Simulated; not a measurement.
A series of runs on SiO2 (Stishovite).

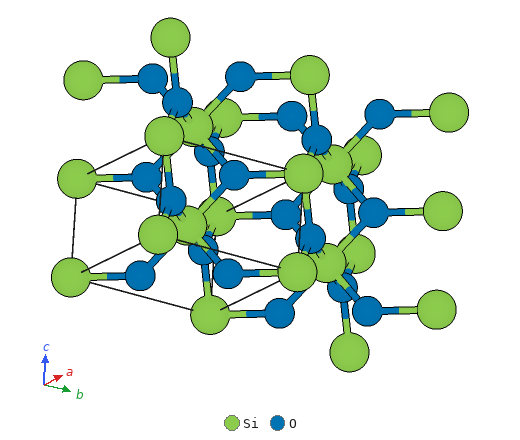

The structure (silicon green, oxygen blue). 1×2×2 cells are drawn. Some periodic images of atoms are drawn too.

```xyz
6
Lattice="4.1773 0.0000 0.0000 0.0000 4.1773 0.0000 0.0000 0.0000 2.6652" Properties=species:S:1:pos:R:3 pbc="T T T"
Si    0.0000    0.0000    0.0000
Si    2.0886    2.0886    1.3326
O     1.2778    1.2778    0.0000
O     0.8108    3.3665    1.3326
O     2.8995    2.8995    0.0000
O     3.3665    0.8108    1.3326
```

The cell and positions come from the Crystallography Open Database and are kept as given unless a step says otherwise.

Gaps on one mesh (4×4×6 mesh, 194 empty bands, screening to 150 eV, PAW set soft_1 files) as the start is changed. Program: an electronic-structure code.

```csv
run,exact-exchange fraction,start gap (eV),G0W0 gap (eV)
PBE,0,5.643,8.506
PBE with 10 % exact exchange,0.1,6.782,8.934
PBE with 35 % exact exchange,0.35,9.705,9.877
PBE with 40 % exact exchange,0.4,10.300,10.046
PBE with 50 % exact exchange,0.5,11.501,10.369
```

Question: Fit the last column against the exact-exchange fraction by a straight line and predict the withheld run, PBE with 20 % exact exchange (exact-exchange fraction = 0.2). How good is the prediction?

Least squares: the means are x = 0.27 and y = 9.546 eV; Σ(x − x̄)(y − ȳ) = 0.6656 and Σ(x − x̄)² = 0.178, so the slope is 3.739.

G0W0: 8.537 +3.7392 x eV, with an r.m.s. residual of 0.028 eV. It predicts 9.285 eV; the run gave 9.331 eV, a miss of +0.046 eV, 2 % of the range of the series. The prediction is good.

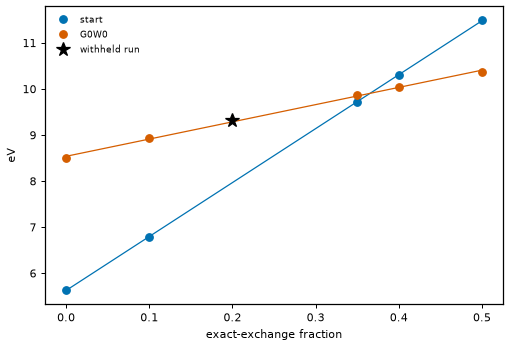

The fit and the withheld run.

The start's gap rises by 11.71 eV per unit and the G0W0 gap by 3.74 eV, 32 % of it: G0W0 removes part of the dependence on its start, not all.

Limits: not at the basis limit; coarse k mesh.

Measured cost of this study's runs, whether or not they are used above (G0W0, SiO2, 6 atoms, k-mesh 4×4×6, cutoff 420 eV, 194 empty bands, screening cutoff 150 eV, contour deformation), all on 1 × NVIDIA H100 80GB HBM3 (shared by up to 6 runs) with 3 threads of AMD EPYC 7R13 (Zen 3), shared host:

| level | runs | wall time |
| --- | --- | --- |
| PBE | 1 | 25 s |
| PBEh | 5 | 50 to 76 s each |

[Paths, hosts, dates, memory and timing lines, banners, echoed tables and standing remarks are left out of the program output.]

[Logs are printed without paths, hosts, clocks, repeated set-up lines and the standing remarks that a program may print on its own settings, such as how far it seeks lower states.]

[Runs of the session that timed out or met a known fault of the program may be left out.]

[Cells called generated may have been cut or substituted from an entry of the Crystallography Open Database or the Materials Project.]

[Hosts, paths, dates, database ids (printed as entryN), source tags and the programs' standing remarks are cut or masked in the printed files.]
